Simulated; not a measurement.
# BeTe (F-43m): thermal expansion under pressure, part 3 of 4

How does compression alter the response of BeTe to heat?

DFT RPBE, scalar-relativistic, plane waves, PAW.

So far. Step 2 (Probe on a coarse mesh): The start is under 6.0 GPa at this level and looks like an insulator or semiconductor on this mesh. Step 5 (Relaxing to small residual forces and stress): The residual pressure is -0.0048 GPa, small enough for phonons.

The database entry behind the starting cell differs from later determinations by our own check (an axis about 1.5 % short against later determinations), so it need not match the best structure at ambient conditions.

### Step 8. The quasi-harmonic study, pressure 2 GPa

The study relaxes the crystal at several strains, solves the phonons on some of them and minimises the free energy at each temperature (static energy, vibrations, the electrons in a metal, and PV under a set pressure); the q-mesh sets how far the force constants reach.

input.yaml reads:

```yaml
crystal:
  lattice:
    - [0.0, 2.8248503266, 2.8248503266]
    - [2.8248503266, 0.0, 2.8248503266]
    - [2.8248503266, 2.8248503266, 0.0]
  atoms:
    - { symbol: Be, position: [0.0, 0.0, 0.0] }
    - { symbol: Te, position: [0.25, 0.25, 0.25] }
kpoints:
  mp_grid: { grid: [8, 8, 8] }
hamiltonian:
  xc: rpbe
scf:
  occupations: { method: fixed }
output:
  eigenvalues: true
phonons:
  method: dfpt
  qmesh: [4, 4, 4]
  temperatures: { t_max: 800.0, t_step: 50 }
  thermal_expansion: { pressure: 2.0 }
```

On the command line:

```console
dft run input.yaml --threads 4 --pin off --max-ram 8192MiB --backend cpu --events-out ev --progress --plain --runs-dir out
```

Numbers of over 12 decimals in the logs are rounded to 6 here.

The log of the run:

```text
Warning: phonons: the dynamical matrix that this run interpolates holds no multipole term above the dipole-dipole one, and a site of this crystal is no centre of inversion, so its interpolated transverse optical and acoustic branches and sound speeds can stay off near Gamma, and the density of states and the thermodynamics with them. What a run solves at a wave vector of phonons.qpoints, Gamma apart, where the deck admits one, is free of this, and under fd what a larger phonons.supercell samples
[...]
Crystal: 2 atoms, lattice volume = 45.083 Å³
Basis set: ecut = 487.2 eV, 1067 PW (Γ), exchange–correlation on 60×60×60 points (8 copies of the dense FFT grid, shifted against one another)
Bands: 13, of which v1, the nominal top of the filled ones, is band 9 counted from 1 (8 counted from 0)
Symmetry: 24 space group operations
[...]
k-points: 29 of 512 (time reversal used)
[...]
SCF iter   1: F=—  HF=-7083.238018 eV  |F-HF|=—  |Δ(HF+E_count)|=         —  Δρ=1.51e-3  dr2=8.42e-4  ethr=1.77e-3  ⟨swp⟩=5.4  Hψ=2053  notcnv=0  defer=43
[...]
SCF iter   9: F=-7083.238195 eV  HF=-7083.238195 eV  |F-HF|=1.82e-12  |Δ(HF+E_count)|=  1.00e-11  Δρ=2.34e-8  dr2=4.90e-13  ethr=1.00e-12  ⟨swp⟩=8.0  Hψ=2015  notcnv=0
SCF 1 converged in 9 iterations: F = -7083.238195 eV  dr2 = 4.90e-13
[...]
relax step   1: F+E_penalty+E_count = -7083.23819532 eV  Δ(F+E_penalty+E_count) = +0.000e0 eV  max|allowed force component| = 1.480e-16 eV/Å  Δτ_max = 0.0000 Å  (9 SCF iters, accepted)
SCF converged after 9 iterations
Free energy (F): -7083.238195 eV
[...]
Internal energy: -7083.238195 eV  (E = F + TS)
E sigma→0 (E₀):  -7083.238195 eV
Fermi energy:    7.374950 eV
[...]
--- Stress (GPa, compression-positive) ---
        1.995453       0.000000      -0.000000
        0.000000       1.995453       0.000000
       -0.000000       0.000000       1.995453
  P = ⅓ Tr σ = 1.9955 GPa (19.955 kbar)
--- Band table (eV; the first three rows and the last of 29) ---
  k-point 0: bands = [... 5 lower, -4.8379, 7.3750, 7.3750, 7.3750, 11.0369, 11.0369, 11.0369, 11.2271]
  k-point 1: bands = [... 5 lower, -4.6924, 6.0854, 7.1453, 7.1453, 10.9658, 11.3761, 11.3761, 12.4993]
  k-point 2: bands = [... 5 lower, -4.2914, 4.1083, 6.7145, 6.7145, 10.7342, 11.9066, 11.9066, 14.4533]
  k-point 28: bands = [... 5 lower, -3.0021, 2.8275, 3.7601, 4.2422, 12.7606, 12.9882, 13.0342, 13.5533]
── thermal expansion: 3 new cells, 3 in all ──
thermal expansion: relaxation of cell 2
thermal expansion: relaxation of cell 3
── thermal expansion: 2 new cells, 5 in all ──
thermal expansion: relaxation of cell 4
thermal expansion: lower-state search of cell 4
thermal expansion: phonons of cell 4
thermal expansion: relaxation of cell 5
thermal expansion: phonons of cell 5
── thermal expansion: 5 new cells, 10 in all ──
thermal expansion: relaxation of cell 6
thermal expansion: relaxation of cell 7
thermal expansion: relaxation of cell 8
thermal expansion: relaxation of cell 9
thermal expansion: relaxation of cell 10
thermal expansion: phonons of cell 6
thermal expansion: phonons of cell 7
--- Relaxed structure (1 steps of the walk, 1 accepted, 0 SCFs on fresh bases) ---
  F+E_penalty+E_count = -7083.23819532 eV   max|allowed force component| = 1.480e-16 eV/Å
  atoms:
    - { symbol: Be, position: [0.0, 0.0, 0.0] }
    - { symbol: Te, position: [0.250000, 0.250000, 0.250000] }
--- Thermal expansion: 10 cells in 3 rounds, 2 GPa ---
  no lower state was reached at cell 4
  without vibrations: a 3.99484, b 3.99484, c 3.99484 Å, V 45.0800 Å³, B 60.52 GPa
  at 0 K: a 4.00539, b 4.00539, c 4.00539 Å, V 45.4379 Å³, B 59.40 GPa
  zero-point expansion: a +0.264, b +0.264, c +0.264, V +0.794 %
      T/K        a/Å        b/Å        c/Å       V/Å³ | expansion of a, b, c, V (1e-6/K)   | that of V in the mean from 25 °C | C_P, C_V (J/mol K of the cell) | B_T, B_S (GPa)
     0.00    4.00539    4.00539    4.00539    45.4379 |    0.00    0.00    0.00    0.00 |   11.71 |     0.000     0.000 |    59.40    59.40
   100.00    4.00577    4.00577    4.00577    45.4508 |    2.32    2.32    2.32    6.97 |   16.19 |    22.138    22.130 |    59.26    59.28
   200.00    4.00739    4.00739    4.00739    45.5061 |    5.68    5.68    5.68   17.03 |   20.33 |    34.885    34.791 |    58.78    58.94
   298.15    4.01006    4.01006    4.01006    45.5971 |    7.67    7.67    7.67   23.01 |       - |    41.695    41.443 |    58.13    58.48
   350.00    4.01172    4.01172    4.01172    45.6539 |    8.31    8.31    8.31   24.93 |   24.04 |    43.777    43.431 |    57.76    58.22
   450.00    4.01524    4.01524    4.01524    45.7739 |    9.12    9.12    9.12   27.37 |   25.54 |    46.298    45.768 |    57.02    57.68
   550.00    4.01901    4.01901    4.01901    45.9032 |    9.65    9.65    9.65   28.95 |   26.66 |    47.779    47.063 |    56.27    57.13
   650.00    4.02297    4.02297    4.02297    46.0390 |   10.03   10.03   10.03   30.10 |   27.55 |    48.750    47.843 |    55.51    56.56
   750.00    4.02708    4.02708    4.02708    46.1800 |   10.34   10.34   10.34   31.03 |   28.29 |    49.446    48.347 |    54.73    55.98
   800.00    4.02917    4.02917    4.02917    46.2522 |   10.48   10.48   10.48   31.45 |   28.63 |    49.731    48.533 |    54.34    55.68
  the static fit leaves 0.001 meV an atom of the energies and, of the stresses, 0.000 GPa of each cell's largest along a strain (root mean squares over the cells), whose Pulay part it has at -0.006 GPa
  vibrations' free energy: its fit passes through its cells
  the electrons' free energy at temperature is not in it: every band gap is over 0.83 eV
  free energies summed between the sampled wave vectors
  estimated error of the fitted expansion in any direction: up to 0.035e-6/K, at 800 K, with few degrees of freedom (an estimate, not a bound: it was exceeded on models of known expansion)
  by sums over the sampled wave vectors an expansion of the volume parts by up to 0.55e-6/K
  by a static energy of one degree less an expansion of the volume parts by up to 0.01e-6/K
  band gaps on the cells' k-points are 2.029 to 2.233 eV
```

Elapsed: 7.6 min, on 4 threads of Arm Neoverse V1, shared host; peak memory 1.2 GiB; 29 min of CPU time.

This step gave:

```yaml
pressure: 1.995 GPa
volume_expansion_coefficient_at_298_k: 23.02 1e-6/K
c_p_at_298_k: 20.85 J/mol-atom/K
entropy_at_298_k: 26.64 J/mol-atom/K
isothermal_bulk_modulus_at_298_k: 58.13 GPa
grueneisen_parameter_at_298_k: 0.8864
volume_at_298_k: 22.80 Å³/atom
principal_linear_expansion_coefficients_at_298_k: 7.672, 7.672, 7.672 1e-6/K
```

Strained cells of the study; zero-point energy where phonons were solved; the pressures are stresses at a fixed cutoff and can carry an offset from the finite basis. Expansion cells, by row:

```tsv
cell	|a| (Å)	|b| (Å)	|c| (Å)	V (Å³/atom)	E - E_lowest (meV/atom)	pressure, compression positive (GPa)	gap (eV)	zero-point energy (meV/atom)
1	3.995	3.995	3.995	22.54	4.898	1.99	2.106	-
2	4.027	4.027	4.027	23.09	0.503	0.609	2.165	-
3	3.963	3.963	3.963	22.01	14	3.504	2.044	-
4	3.995	3.995	3.995	22.54	4.868	1.983	2.106	52.41
5	4.015	4.015	4.015	22.88	1.593	1.104	2.144	51.41
6	4.026	4.026	4.026	23.07	0.553	0.639	2.164	50.86
7	4.042	4.042	4.042	23.34	0	0.012	2.192	50.09
8	3.955	3.955	3.955	21.88	17	3.9	2.029	-
9	3.975	3.975	3.975	22.21	9.987	2.914	2.068	-
10	4.065	4.065	4.065	23.75	1.107	-0.875	2.233	-
```

Quasi-harmonic; a, b, c are the run's own cell vectors. Expansion, by row:

```tsv
T (K)	a (Å)	b (Å)	c (Å)	alpha (deg)	beta (deg)	gamma (deg)	cell volume (Å³/cell)	alpha_a (1e-6/K)	alpha_b (1e-6/K)	alpha_c (1e-6/K)	alpha_V (1e-6/K)	C_P (J/mol-atom/K)	C_V (J/mol-atom/K)	S (J/mol-atom/K)	B_T (GPa)	B_S (GPa)	Grueneisen	extrapolation	fit error (1e-6/K)
0	4.005	4.005	4.005	60	60	60	45.44	0	0	0	0	0	0	0	59.4	59.4	-	0	0
50	4.005	4.005	4.005	60	60	60	45.44	0.91	0.91	0.91	2.74	6.251	6.251	3.169	59.37	59.38	0.356	0	0
100	4.006	4.006	4.006	60	60	60	45.45	2.32	2.32	2.32	6.97	11.07	11.06	9.181	59.26	59.28	0.511	0	0
150	4.006	4.006	4.006	60	60	60	45.47	4.09	4.09	4.09	12.26	14.6	14.58	14.35	59.06	59.13	0.68	0	0.01
200	4.007	4.007	4.007	60	60	60	45.51	5.68	5.68	5.68	17.03	17.44	17.4	18.96	58.78	58.94	0.788	0	0.01
250	4.009	4.009	4.009	60	60	60	45.55	6.86	6.86	6.86	20.57	19.48	19.39	23.09	58.46	58.71	0.85	0	0.01
298.1	4.01	4.01	4.01	60	60	60	45.6	7.67	7.67	7.67	23.01	20.85	20.72	26.64	58.13	58.48	0.886	0	0.01
300	4.01	4.01	4.01	60	60	60	45.6	7.7	7.7	7.7	23.09	20.89	20.76	26.77	58.12	58.47	0.887	0	0.01
350	4.012	4.012	4.012	60	60	60	45.65	8.31	8.31	8.31	24.93	21.89	21.72	30.07	57.76	58.22	0.911	0	0.02
400	4.013	4.013	4.013	60	60	60	45.71	8.77	8.77	8.77	26.3	22.61	22.39	33.04	57.39	57.96	0.928	0	0.02
450	4.015	4.015	4.015	60	60	60	45.77	9.12	9.12	9.12	27.37	23.15	22.88	35.74	57.02	57.68	0.94	0	0.01
500	4.017	4.017	4.017	60	60	60	45.84	9.41	9.41	9.41	28.23	23.56	23.25	38.2	56.65	57.41	0.949	0	0.01
550	4.019	4.019	4.019	60	60	60	45.9	9.65	9.65	9.65	28.95	23.89	23.53	40.46	56.27	57.13	0.957	0	0.01
600	4.021	4.021	4.021	60	60	60	45.97	9.85	9.85	9.85	29.56	24.16	23.75	42.55	55.89	56.84	0.963	0	0.01
650	4.023	4.023	4.023	60	60	60	46.04	10.03	10.03	10.03	30.1	24.38	23.92	44.49	55.51	56.56	0.968	0	0.01
700	4.025	4.025	4.025	60	60	60	46.11	10.2	10.2	10.2	30.59	24.56	24.06	46.31	55.12	56.27	0.973	0	0.02
750	4.027	4.027	4.027	60	60	60	46.18	10.34	10.34	10.34	31.03	24.72	24.17	48.01	54.73	55.98	0.977	0	0.02
800	4.029	4.029	4.029	60	60	60	46.25	10.48	10.48	10.48	31.45	24.86	24.27	49.61	54.34	55.68	0.981	0	0.04
```

The expansion coefficient by temperature; values in 1e-6/K:

```tsv
temperature (K)	volume	principal 1
0	0	0
50	2.74	0.91
100	6.97	2.32
150	12.3	4.09
200	17.0	5.68
250	20.6	6.86
298	23.0	7.67
300	23.1	7.7
350	24.9	8.31
400	26.3	8.77
450	27.4	9.12
500	28.2	9.41
550	28.9	9.65
600	29.6	9.85
650	30.1	10.0
700	30.6	10.2
750	31.0	10.3
800	31.4	10.5
```

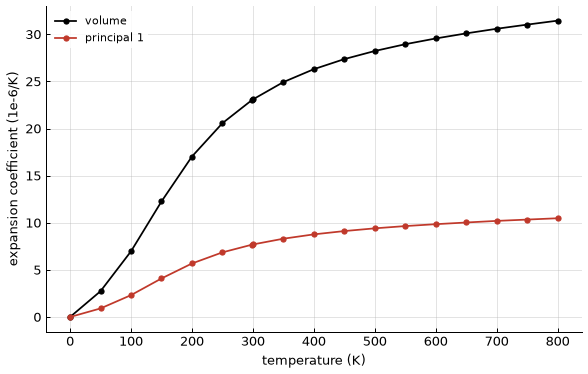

Expansion coefficient, plotted against temperature.

At 298 K the volume expansion is 23.0 × 10⁻⁶/K and B_T is 58.1 GPa. The program raised the cutoff to 487.2 eV by itself: with no cutoff typed, the study takes about 1.16 times the default for its relaxations and scales it with the volume for the phonons.

### Step 9. Relaxation under pressure, pressure 10 GPa

The study at pressure needs a start near its own equilibrium, so the cell is first relaxed to that pressure.

input.yaml reads:

```yaml
crystal:
  lattice:
    - [0.0, 2.8584041238, 2.8584041238]
    - [2.8584041238, 0.0, 2.8584041238]
    - [2.8584041238, 2.8584041238, 0.0]
  atoms:
    - { symbol: Be, position: [0.0, 0.0, 0.0] }
    - { symbol: Te, position: [0.25, 0.25, 0.25] }
kpoints:
  mp_grid: { grid: [8, 8, 8] }
hamiltonian:
  xc: rpbe
scf:
  occupations: { method: fixed }
output:
  forces: true
  stress: true
  eigenvalues: true
  write_density: true
  write_potential: true
  elf: true
  volumetric_format: npy
relax:
  adjacent_minimum: "off"
  f_tol: 0.001
  max_steps: 60
  cell: { stress_tol: 0.05, p_target: 10.0 }
```

The log of the run:

```text
[...]
Crystal: 2 atoms, lattice volume = 46.709 Å³
Basis set: ecut = 420 eV, 941 PW (Γ), exchange–correlation on 60×60×60 points (8 copies of the dense FFT grid, shifted against one another)
Bands: 13, of which v1, the nominal top of the filled ones, is band 9 counted from 1 (8 counted from 0)
Symmetry: 24 space group operations
[...]
k-points: 29 of 512 (time reversal used)
[...]
SCF iter   1: F=—  HF=-7083.246656 eV  |F-HF|=—  |Δ(HF+E_count)|=         —  Δρ=1.53e-3  dr2=9.02e-4  ethr=1.77e-3  ⟨swp⟩=5.6  Hψ=2077  notcnv=0  defer=40
[...]
SCF iter   6: F=-7083.247007 eV  HF=-7083.247007 eV  |F-HF|=3.42e-9  |Δ(HF+E_count)|=   6.33e-8  Δρ=2.35e-6  dr2=4.80e-9  ethr=1.24e-10  ⟨swp⟩=10.7  Hψ=2904  notcnv=0
SCF 1 converged in 6 iterations: F = -7083.247007 eV  dr2 = 4.80e-9
[...]
relax step   1: F+E_penalty+E_count = -7083.24700740 eV  Δ(F+E_penalty+E_count) = +0.000e0 eV  max|allowed force component| = 1.503e-16 eV/Å  Δτ_max = 0.0000 Å  P = -0.005 GPa  Ω = 46.709 Å³  (6 SCF iters, dr2 threshold 1.00e-7 eV, accepted)
Crystal: 2 atoms, lattice volume = 40.205 Å³
Basis set: ecut = 420 eV, 749 PW (Γ), exchange–correlation on 60×60×60 points (8 copies of the dense FFT grid, shifted against one another)
[...]
SCF iter   6: F=-7083.057379 eV  HF=-7083.057379 eV  |F-HF|=2.14e-8  |Δ(HF+E_count)|=   1.91e-6  Δρ=7.12e-6  dr2=1.06e-8  ethr=1.11e-9  ⟨swp⟩=12.8  Hψ=3529  notcnv=0
SCF 2 converged in 6 iterations: F = -7083.057379 eV  dr2 = 1.06e-8
relax step   2: F+E_penalty+E_count = -7083.05737919 eV  Δ(F+E_penalty+E_count) = +1.896e-1 eV  max|allowed force component| = 2.776e-17 eV/Å  Δτ_max = 0.0000 Å  P = +10.650 GPa  Ω = 40.205 Å³  energy of the carried Pulay correction = +1.063e-3 eV  (6 SCF iters, dr2 threshold 2.00e-7 eV, accepted)
Crystal: 2 atoms, lattice volume = 40.550 Å³
Basis set: ecut = 420 eV, 821 PW (Γ), exchange–correlation on 60×60×60 points (8 copies of the dense FFT grid, shifted against one another)
[...]
SCF iter   4: F=-7083.079369 eV  HF=-7083.079369 eV  |F-HF|=1.35e-7  |Δ(HF+E_count)|=   1.07e-6  Δρ=1.43e-5  dr2=9.30e-8  ethr=1.11e-9  ⟨swp⟩=12.2  Hψ=3426  notcnv=0
SCF 3 converged in 4 iterations: F = -7083.079369 eV  dr2 = 9.30e-8
relax step   3: F+E_penalty+E_count = -7083.07936912 eV  Δ(F+E_penalty+E_count) = -2.199e-2 eV  max|allowed force component| = 4.973e-17 eV/Å  Δτ_max = 0.0000 Å  P = +9.874 GPa  Ω = 40.550 Å³  energy of the carried Pulay correction = +1.003e-3 eV  (4 SCF iters, dr2 threshold 2.00e-7 eV, accepted)
[...]
relax step   4: F+E_penalty+E_count = -7083.07589387 eV  Δ(F+E_penalty+E_count) = +3.475e-3 eV  max|allowed force component| = 5.551e-17 eV/Å  Δτ_max = 0.0000 Å  P = +10.000 GPa  Ω = 40.494 Å³  energy of the carried Pulay correction = +1.013e-3 eV  (3 SCF iters, dr2 threshold 3.95e-8 eV, accepted)
Basis set: ecut = 420 eV, 749 PW (Γ), exchange–correlation on 54×54×54 points (8 copies of the dense FFT grid, shifted against one another)
[...]
SCF iter   5: F=-7083.075113 eV  HF=-7083.075113 eV  |F-HF|=1.73e-11  |Δ(HF+E_count)|=   2.66e-9  Δρ=2.27e-7  dr2=8.47e-12  ethr=1.00e-12  ⟨swp⟩=8.7  Hψ=2386  notcnv=0
SCF 5 converged in 5 iterations: F = -7083.075113 eV  dr2 = 8.47e-12
relax step   5: F+E_penalty+E_count = -7083.07511347 eV  Δ(F+E_penalty+E_count) = +7.804e-4 eV  max|allowed force component| = 5.262e-17 eV/Å  Δτ_max = 0.0000 Å  P = +9.986 GPa  Ω = 40.494 Å³  stress off target by 1.36e-2 GPa  SCF on the basis re-selected at this cell (its energy is not comparable with the rows above)  (5 SCF iters)
[...]
SCF converged after 5 iterations
Free energy (F): -7083.075113 eV
[...]
Internal energy: -7083.075113 eV  (E = F + TS)
E sigma→0 (E₀):  -7083.075113 eV
Fermi energy:    8.891670 eV
[...]
--- Stress (GPa, compression-positive) ---
        9.986450       0.000000      -0.000000
        0.000000       9.986450       0.000000
       -0.000000       0.000000       9.986450
  P = ⅓ Tr σ = 9.9864 GPa (99.864 kbar)
--- Band table (eV; the first three rows and the last of 29) ---
  k-point 0: bands = [... 5 lower, -4.0794, 8.8917, 8.8917, 8.8917, 12.4487, 12.4487, 12.4487, 13.5584]
  k-point 1: bands = [... 5 lower, -3.9099, 7.4517, 8.6109, 8.6109, 12.6204, 12.8458, 12.8458, 14.7080]
  k-point 2: bands = [... 5 lower, -3.4364, 5.2349, 8.1041, 8.1041, 12.4859, 13.4254, 13.4254, 16.4989]
  k-point 28: bands = [... 5 lower, -1.8303, 3.8533, 4.6709, 5.2109, 14.3126, 14.4409, 14.7238, 15.4946]
--- Relaxed structure (4 steps of the walk, 4 accepted, 1 SCFs on fresh bases) ---
[...]
cell:  # Å, volume = 40.4936 Å³
    - [0, 2.725537, 2.725537]
    - [2.725537, 0, 2.725537]
    - [2.725537, 2.725537, 0]
  atoms:
    - { symbol: Be, position: [0, 0, 0] }
    - { symbol: Te, position: [0.25, 0.25, 0.25] }
```

The job ended after 3.4 s (4 threads; peak memory 0.34 GiB).

Relaxation path:

```tsv
step	energy less that of the first step (eV)	largest force component (eV/Å)	pressure (GPa)	volume (Å³)
1	0.0000	0.0000	0.00	46.71
2	0.1896	0.0000	10.65	40.21
3	0.1676	0.0000	9.87	40.55
4	0.1711	0.0000	10.00	40.49
5*	0.1719	0.0000	9.99	40.49
```

Relaxation steps marked * repeat the geometry before them on a plane-wave basis chosen anew for their cell, so energy and pressure can jump there.

The run keeps the 24 symmetry operations that it works with, so distortions that break them were not tested.

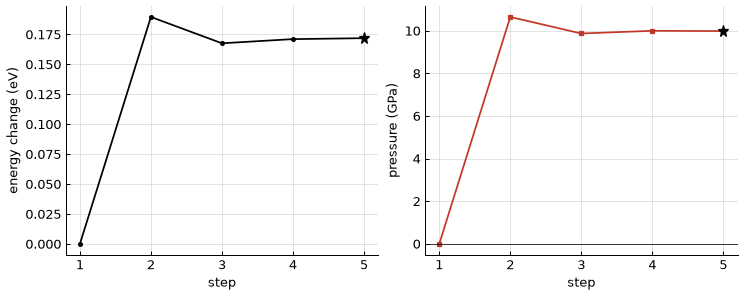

Energy and pressure along the relaxation. Stars mark steps on a basis chosen anew.

```tsv
conventional cell, symmetrised	before	after	change
a (Å)	5.717	5.451	-4.6 %
b (Å)	5.717	5.451	-4.6 %
c (Å)	5.717	5.451	-4.6 %
volume (Å³/atom)	23.35	20.25	-13.3 %
```

The relaxed structure:

```cif
data_structure
_symmetry_space_group_name_H-M 'P 1'
_symmetry_Int_Tables_number 1
_cell_length_a 3.8545
_cell_length_b 3.8545
_cell_length_c 3.8545
_cell_angle_alpha 60.000
_cell_angle_beta 60.000
_cell_angle_gamma 60.000
_cell_volume 40.49
loop_
_atom_site_label
_atom_site_type_symbol
_atom_site_fract_x
_atom_site_fract_y
_atom_site_fract_z
_atom_site_occupancy
Be1 Be 0.00000 0.00000 0.00000 1
Te2 Te 0.25000 0.25000 0.25000 1
```

Numbers from this step:

| Property | Result |
| --- | --- |
| pressure | 9.986 GPa |
| gap on the k-mesh | 1.811 eV |
| volume per atom | 20.25 Å³ |

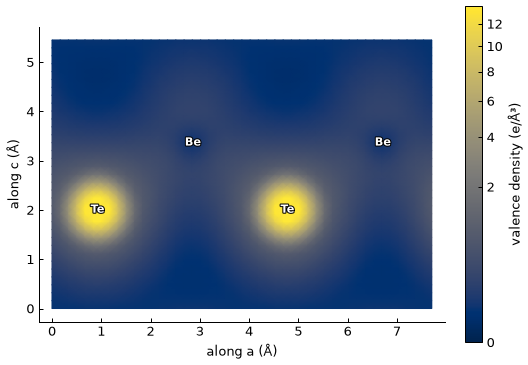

Valence density in the ac plane of a cell with a along [110], b along [-110] and c along [001] of the cube at fractional y = 0.000, with atoms of Be and Te within 0.2 Å of it. It is the smooth field of the valence electrons, not physical close to the nuclei. The map starts off the cell's origin, so that atoms lie inside it. The colour scale is stretched toward low values.

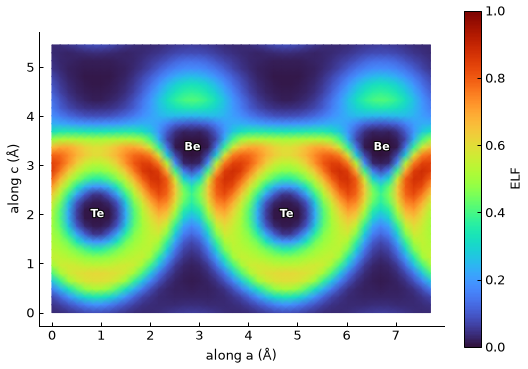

ELF in the ac plane of a cell with a along [110], b along [-110] and c along [001] of the cube at fractional y = 0.000, with atoms of Be and Te within 0.2 Å of it. It is the smooth field of the valence electrons, not physical close to the nuclei. The map starts off the cell's origin, so that atoms lie inside it.

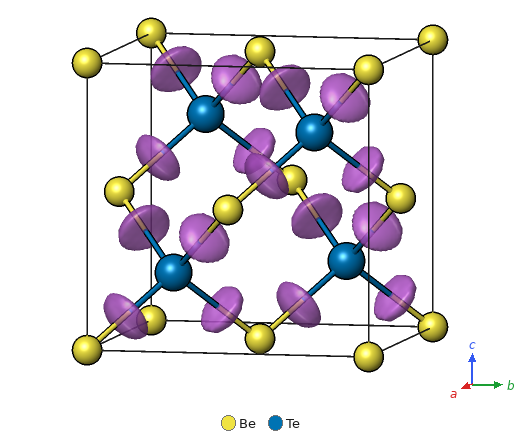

Surface of ELF = 0.79. Bonds to atoms that aren't drawn are left out.

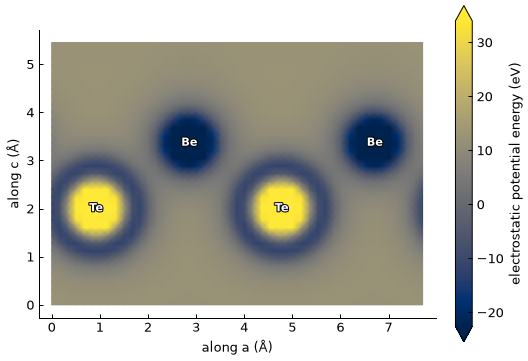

Electrostatic potential energy in the ac plane of a cell with a along [110], b along [-110] and c along [001] of the cube at fractional y = 0.000, with atoms of Be and Te within 0.2 Å of it. With pseudopotentials it is smooth inside the atoms' cores, unlike the true potential. The map starts off the cell's origin, so that atoms lie inside it.

[end of part 3 of 4]

[Logs are printed without paths, hosts, clocks, repeated set-up lines and the standing remarks that a program may print on its own settings, such as how far it seeks lower states.]

[Hosts, paths, dates, database ids (printed as entryN), source tags and the programs' standing remarks are cut or masked in the printed files.]

[A step with changed settings may run another functional than the one named; its input shows which.]
